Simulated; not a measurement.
# AlO+ (triplet): the correlation ladder at distance Al1–O2 = 1.522 Å, 6-31G, part 2 of 2

Gaussian basis; 6-31G, core rule «outside noble gas», up to 6 orbitals frozen. The steps go on from the part before.

**9. CISDTQ**

File in.yaml:

```yaml
crystal:
  periodic: [false, false, false]
  atoms:
    - {symbol: Al, position_ang: [0.000000, 0.000000, 0.000000]}
    - {symbol: O, position_ang: [0.000000, 0.000000, 1.522000]}
basis:
  gaussian: {orbitals: 6-31G}
total_charge: 1
magnetization: {spin_polarized: false, initial_magnetization: 2}
correlation: {active_space: {ras: {orbitals: [3, 2, 11], electrons: 8, max_holes: 4, max_particles: 4}, fixed_orbitals: true}}
```

Run with:

```sh
$ dft run in.yaml --threads 1 --pin off --events-out ev --progress --plain --max-ram 2393MiB
```

Log:

```text
Functional definition: HF
  name "HF"
  cite "Fock, Z. Phys. 61, 126 (1930) doi:10.1007/BF01340294"
  parent pbe
  exchange = exact_x
  correlation = 0
216 factors; integrals over basis functions are off by at most 1.2e-4 eV
mean field evaluation 1: about -8602.7688 eV, gradient 4.6e1 eV
mean field evaluation 2: about -8602.8745 eV, gradient 4.5e1 eV
mean field evaluation 4: about -8607.9506 eV, gradient 6.3e0 eV
mean field evaluation 8: about -8608.2522 eV, gradient 8.4e-1 eV
mean field evaluation 16: about -8608.2563 eV, gradient 1.5e-6 eV
mean field evaluation 32: about -8607.5423 eV, gradient 1.8e-3 eV
mean field evaluation 64: about -8608.1300 eV, gradient 4.8e0 eV
mean field evaluation 96: about -8604.9400 eV, gradient 4.6e-1 eV
mean field -8608.25626184 eV, -316.3475827368 hartree, gradient 1.5e-6 eV, S^2 2.000000; 11 other end points of the search recorded, 0 dependent functions left out
reference -8608.25626184 eV, -316.3475827368 hartree; 11, 9 occupied and 11, 13 virtual orbitals, 216 factors
state -8611.32137076 eV, -316.4602234120 hartree
Total energy: -8611.32137076 eV, -316.4602234120 hartree
```

Wall time 2 s (1 thread of Arm Neoverse V1, shared host).

From the report: 142,600 determinants.

**10. CCSDTQ on ROHF**

in.yaml, as its differences from that of step 9:

```diff
@@ -9,2 +9,2 @@
 magnetization: {spin_polarized: false, initial_magnetization: 2}
-correlation: {active_space: {ras: {orbitals: [3, 2, 11], electrons: 8, max_holes: 4, max_particles: 4}, fixed_orbitals: true}}
+correlation: {method: ccsdtq, electrons: outside_noble_gas}
```

Same command.

Log, cut to the lines that bear on the results:

```text
Functional definition: HF
  name "HF"
  cite "Fock, Z. Phys. 61, 126 (1930) doi:10.1007/BF01340294"
  parent pbe
[...]
394 factors; integrals over basis functions are off by at most 7.1e-8 eV
[...]
mean field -8608.25636945 eV, -316.3475866916 hartree, gradient 1.5e-6 eV, S^2 2.000000; 11 other end points of the search recorded, 0 dependent functions left out
[...]
determinant -8608.25636945 eV, -316.3475866916 hartree, with singles and doubles -8611.22734797 eV, -316.4567681384 hartree
determinant -8607.54246898 eV, -316.3213513332 hartree, with singles and doubles -8610.47747373 eV, -316.4292107685 hartree
determinant -8604.94124946 eV, -316.2257582791 hartree, with singles and doubles -8607.63216615 eV, -316.3246476433 hartree
6 core orbitals not correlated: weight in the atoms' cores, before any rotation towards them, 1.000 or more for the frozen orbitals, at most 0.000 for the correlated occupied ones
reference -8608.25636945 eV, -316.3475866916 hartree; 5, 3 occupied and 11, 13 virtual orbitals, 394 factors
second order -2.68855307 eV of doubles, -0.02194714 eV of singles
cycle   1  -2.76993137 eV  change   -5.9e-2 eV  update   8.1e-2
[...]
cycle  21  -3.07024589 eV  change    3.6e-7 eV  update   8.8e-7
Total energy: -8611.32661534 eV, -316.4604161470 hartree
```

Run time: 20 s. Hardware: 1 thread of Arm Neoverse V1, shared host.

From the report: correlation -3.0702 eV; T1 0.032; largest double amplitude 0.05.

**11. CCSDTQ on UHF**

in.yaml, as its differences from that of step 10:

```diff
@@ -8,3 +8,3 @@
 total_charge: 1
-magnetization: {spin_polarized: false, initial_magnetization: 2}
+magnetization: {spin_polarized: true, initial_magnetization: 2}
 correlation: {method: ccsdtq, electrons: outside_noble_gas}
```

The command is unchanged.

Log, cut to the lines that bear on the results:

```text
Functional definition: HF
  name "HF"
  cite "Fock, Z. Phys. 61, 126 (1930) doi:10.1007/BF01340294"
  parent pbe
[...]
394 factors; integrals over basis functions are off by at most 7.1e-8 eV
[...]
mean field -8608.30536572 eV, -316.3493872713 hartree, gradient 2.1e-6 eV, S^2 2.006115; 13 other end points of the search recorded, 0 dependent functions left out
determinant -8608.30536572 eV, -316.3493872713 hartree, with singles and doubles -8611.23070640 eV, -316.4568915585 hartree
determinant -8607.57181925 eV, -316.3224299357 hartree, with singles and doubles -8610.47897324 eV, -316.4292658742 hartree
determinant -8605.00645936 eV, -316.2281546985 hartree, with singles and doubles -8607.63391411 eV, -316.3247118797 hartree
determinant -8602.90740533 eV, -316.1510158858 hartree, with singles and doubles -8605.94008213 eV, -316.2624647024 hartree
6 core orbitals not correlated: weight in the atoms' cores, before any rotation towards them, 1.000 or more for the frozen orbitals, at most 0.000 for the correlated occupied ones
reference -8608.30536572 eV, -316.3493872713 hartree; 5, 3 occupied and 11, 13 virtual orbitals, 394 factors
second order -2.67589573 eV of doubles, -0.00000000 eV of singles
cycle   1  -2.73810750 eV  change   -6.2e-2 eV  update   7.8e-2
[...]
cycle  22  -3.02202102 eV  change    1.3e-7 eV  update   5.0e-7
Total energy: -8611.32738674 eV, -316.4604444953 hartree
```

It took 20 s on 1 thread of Arm Neoverse V1, shared host.

From the report: ⟨S²⟩ of the determinant 2.006 (pure triplet: 2.00); correlation -3.0220 eV; T1 0.026; largest double amplitude 0.05.

**12. CASSCF and MRCISD+Q, 4 electrons in 4 orbitals**

File in.yaml:

```yaml
crystal:
  periodic: [false, false, false]
  atoms:
    - {symbol: Al, position_ang: [0.000000, 0.000000, 0.000000]}
    - {symbol: O, position_ang: [0.000000, 0.000000, 1.522000]}
basis:
  gaussian: {orbitals: 6-31G}
total_charge: 1
magnetization: {spin_polarized: false, initial_magnetization: 2}
correlation: {method: fic_mrcisd_q, electrons: outside_noble_gas, active_space: {window: {electrons: 4, orbitals: 4}}}
```

Launched as before.

Log, cut to the lines that bear on the results:

```text
Functional definition: HF
  name "HF"
  cite "Fock, Z. Phys. 61, 126 (1930) doi:10.1007/BF01340294"
  parent pbe
[...]
216 factors; integrals over basis functions are off by at most 1.2e-4 eV
[...]
mean field -8608.25626184 eV, -316.3475827368 hartree, gradient 1.5e-6 eV, S^2 2.000000; 11 other end points of the search recorded, 0 dependent functions left out
reference -8608.25626184 eV, -316.3475827368 hartree; 11, 9 occupied and 11, 13 virtual orbitals, 216 factors
state -8608.66818748 eV, -316.3627207252 hartree
contracted CI cycle   1: correlation 0.00000000 eV, 0.0000000000 hartree, residual 1.43e1 eV
contracted CI cycle   2: correlation -2.29967720 eV, -0.0845115783 hartree, residual 2.85e0 eV
contracted CI cycle   3: correlation -2.45430886 eV, -0.0901941871 hartree, residual 1.07e0 eV
contracted CI cycle   4: correlation -2.48030571 eV, -0.0911495535 hartree, residual 4.90e-1 eV
contracted CI cycle   5: correlation -2.48591749 eV, -0.0913557827 hartree, residual 2.23e-1 eV
contracted CI cycle   6: correlation -2.48701401 eV, -0.0913960791 hartree, residual 9.23e-2 eV
contracted CI cycle   7: correlation -2.48721352 eV, -0.0914034109 hartree, residual 4.42e-2 eV
contracted CI cycle   8: correlation -2.48725742 eV, -0.0914050242 hartree, residual 2.05e-2 eV
contracted CI cycle   9: correlation -2.48726726 eV, -0.0914053858 hartree, residual 9.58e-3 eV
contracted CI cycle  10: correlation -2.48726925 eV, -0.0914054588 hartree, residual 4.20e-3 eV
contracted CI cycle  11: correlation -2.48726960 eV, -0.0914054719 hartree, residual 1.65e-3 eV
contracted CI cycle  12: correlation -2.48726965 eV, -0.0914054738 hartree, residual 6.21e-4 eV
state -8608.66818748 eV, -316.3627207252 hartree; corrected -8611.27605556 eV, -316.4585581094 hartree
Total energy: -8611.27605556 eV, -316.4585581094 hartree
```

It took 0.82 s on 1 thread of Arm Neoverse V1, shared host.

From the report: 36 determinants; active occupations 1.98, 1.00, 1.00, 0.02.

**13. CASSCF and NEVPT2, 4 electrons in 4 orbitals**

in.yaml, as its differences from that of step 12:

```diff
@@ -9,2 +9,2 @@
 magnetization: {spin_polarized: false, initial_magnetization: 2}
-correlation: {method: fic_mrcisd_q, electrons: outside_noble_gas, active_space: {window: {electrons: 4, orbitals: 4}}}
+correlation: {method: sc_nevpt2, electrons: outside_noble_gas, active_space: {window: {electrons: 4, orbitals: 4}}}
```

Launched as before.

Log, cut to the lines that bear on the results:

```text
Functional definition: HF
  name "HF"
  cite "Fock, Z. Phys. 61, 126 (1930) doi:10.1007/BF01340294"
  parent pbe
[...]
216 factors; integrals over basis functions are off by at most 1.2e-4 eV
[...]
mean field -8608.25626184 eV, -316.3475827368 hartree, gradient 1.5e-6 eV, S^2 2.000000; 11 other end points of the search recorded, 0 dependent functions left out
reference -8608.25626184 eV, -316.3475827368 hartree; 11, 9 occupied and 11, 13 virtual orbitals, 216 factors
state -8608.66818748 eV, -316.3627207252 hartree
state -8608.66818748 eV, -316.3627207252 hartree; corrected -8611.00765032 eV, -316.4486943986 hartree
Total energy: -8611.00765032 eV, -316.4486943986 hartree
```

Wall time 0.66 s (1 thread of Arm Neoverse V1, shared host).

From the report: 36 determinants; active occupations 1.98, 1.00, 1.00, 0.02.

**14. Full CI**

in.yaml, as its differences from that of step 13:

```diff
@@ -9,2 +9,2 @@
 magnetization: {spin_polarized: false, initial_magnetization: 2}
-correlation: {method: sc_nevpt2, electrons: outside_noble_gas, active_space: {window: {electrons: 4, orbitals: 4}}}
+correlation: {method: fci, electrons: outside_noble_gas}
```

The command is unchanged.

Log, cut to the lines that bear on the results:

```text
Functional definition: HF
  name "HF"
  cite "Fock, Z. Phys. 61, 126 (1930) doi:10.1007/BF01340294"
  parent pbe
[...]
394 factors; integrals over basis functions are off by at most 7.1e-8 eV
[...]
mean field -8608.25636945 eV, -316.3475866916 hartree, gradient 1.5e-6 eV, S^2 2.000000; 11 other end points of the search recorded, 0 dependent functions left out
[...]
determinant -8608.25636945 eV, -316.3475866916 hartree, with singles and doubles -8611.22727278 eV, -316.4567653753 hartree
determinant -8607.54246898 eV, -316.3213513332 hartree, with singles and doubles -8610.47743701 eV, -316.4292094189 hartree
determinant -8604.94124946 eV, -316.2257582791 hartree, with singles and doubles -8607.63196034 eV, -316.3246400799 hartree
6 core orbitals not correlated: weight in the atoms' cores, before any rotation towards them, 1.000 or more for the frozen orbitals, at most 0.000 for the correlated occupied ones
reference -8608.25636945 eV, -316.3475866916 hartree; 5, 3 occupied and 11, 13 virtual orbitals, 394 factors
state -8611.32604044 eV, -316.4603950196 hartree
Total energy: -8611.32604044 eV, -316.4603950196 hartree
```

Run time: 6 s. Hardware: 1 thread of Arm Neoverse V1, shared host.

From the report: 827,904 determinants, symmetry B2.

**15. Natural occupations**

Natural occupations of the FCI state about the gap (report; correlated orbitals 1 to 10): 1.987, 1.963, 1.959, 0.999, 0.991, 0.035, 0.023, 0.018, 0.011, 0.006. The count of effectively unpaired electrons, Σ n²(2 − n)², is 2.02; a single determinant of this spin has 2.

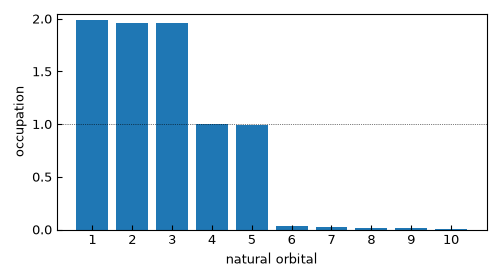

Natural occupations of the FCI state.

**16. All levels against the top one**

The yardstick is full CI for this spin, exact in this basis with these frozen cores. Rows without a time come out of other runs: HF, MP2 and CCSD of CCSD(T), CCSDT of CCSDT(Q), CASSCF and MRCISD of the multireference runs.

Differences are taken before rounding.

```csv
method,energy from the lowest RHF (meV),from FCI (meV),time
RHF,0.0,+3069.8,
UHF,-49.0,+3020.8,
RMP2,-2710.5,+359.3,
UMP2,-2724.8,+344.9,
CISD,-2891.0,+178.8,0.72 s
RCCSD,-2973.2,+96.6,
UCCSD,-2976.2,+93.5,
RCCSD(T),-3050.8,+18.9,0.85 s
UCCSD(T),-3051.2,+18.6,0.9 s
BCCD(T),-3049.6,+20.2,0.94 s
RCCSDT,-3065.0,+4.7,
UCCSDT,-3065.8,+4.0,
CISDTQ,-3065.1,+4.7,2 s
RCCSDT(Q),-3069.2,+0.6,3.3 s
UCCSDT(Q),-3073.3,-3.6,3.1 s
RCCSDTQ,-3070.4,-0.6,20 s
UCCSDTQ,-3071.1,-1.3,20 s
CASSCF pair,-411.9,+2657.9,
NEVPT2 pair,-2751.4,+318.4,0.66 s
MRCISD pair,-2899.2,+170.6,
MRCISD+Q pair,-3019.8,+50.0,0.82 s
FCI,-3069.8,0,6 s
```

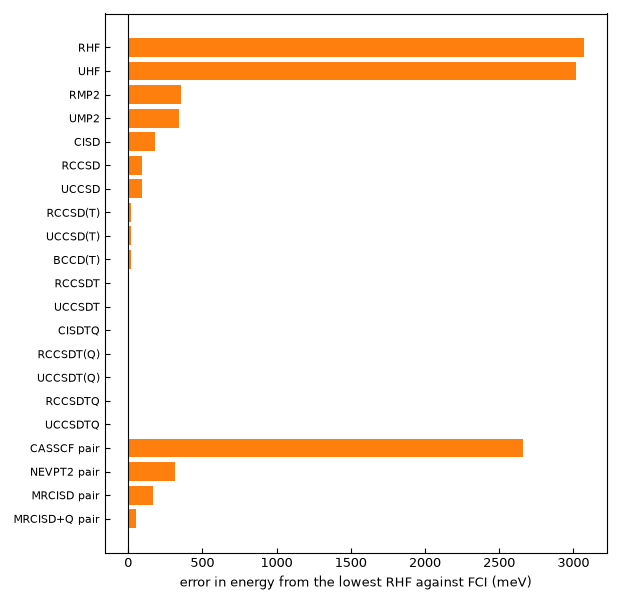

Error of each method against FCI.

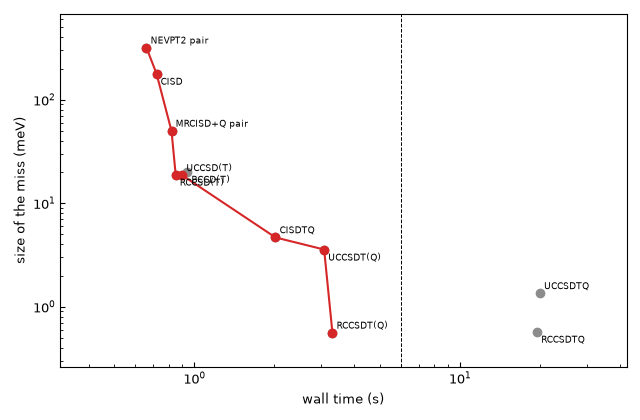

Miss against cost. Red marks the levels that no quicker level drawn beats (of those quicker than the yardstick), and the dashed line is the time of FCI. Times are from a shared host. Runs this short are mostly start-up, so their order is noise.

**17. Summary of results**

What follows sums up all 2 parts.

| quantity | value |
| --- | --- |
| FCI below the RHF energy | -3.0698 eV |
| RMP2 from FCI | +359.3 meV |
| UMP2 from FCI | +344.9 meV |
| RCCSD from FCI | +96.6 meV |
| RCCSD(T) from FCI | +18.9 meV |
| UCCSD(T) from FCI | +18.6 meV |
| RCCSDT(Q) from FCI | +0.6 meV |
| UCCSDT(Q) from FCI | -3.6 meV |
| NEVPT2 pair from FCI | +318.4 meV |
| MRCISD+Q pair from FCI | +50.0 meV |
| levels within 1 kcal/mol (43 meV) | RCCSD(T), UCCSD(T), BCCD(T), RCCSDT, UCCSDT, CISDTQ, RCCSDT(Q), UCCSDT(Q), RCCSDTQ, UCCSDTQ |
| T1 diagnostic | 0.033 |
| effectively unpaired electrons | 2.02 |

In words: RCCSD(T) misses by +18.9 meV, 0.6 % of the correlation energy. UCCSDT(Q) falls below full CI: unrestricted runs freeze a spin-polarised core, another one than full CI's, and coupled cluster isn't variational. One determinant dominates. Of the multireference levels listed MRCISD+Q pair comes nearest in total energy (+50.0 meV), which doesn't show that its space is the better one. These misses are within one basis, not against nature; the frozen cores of restricted and unrestricted runs differ, which can shift their rows.
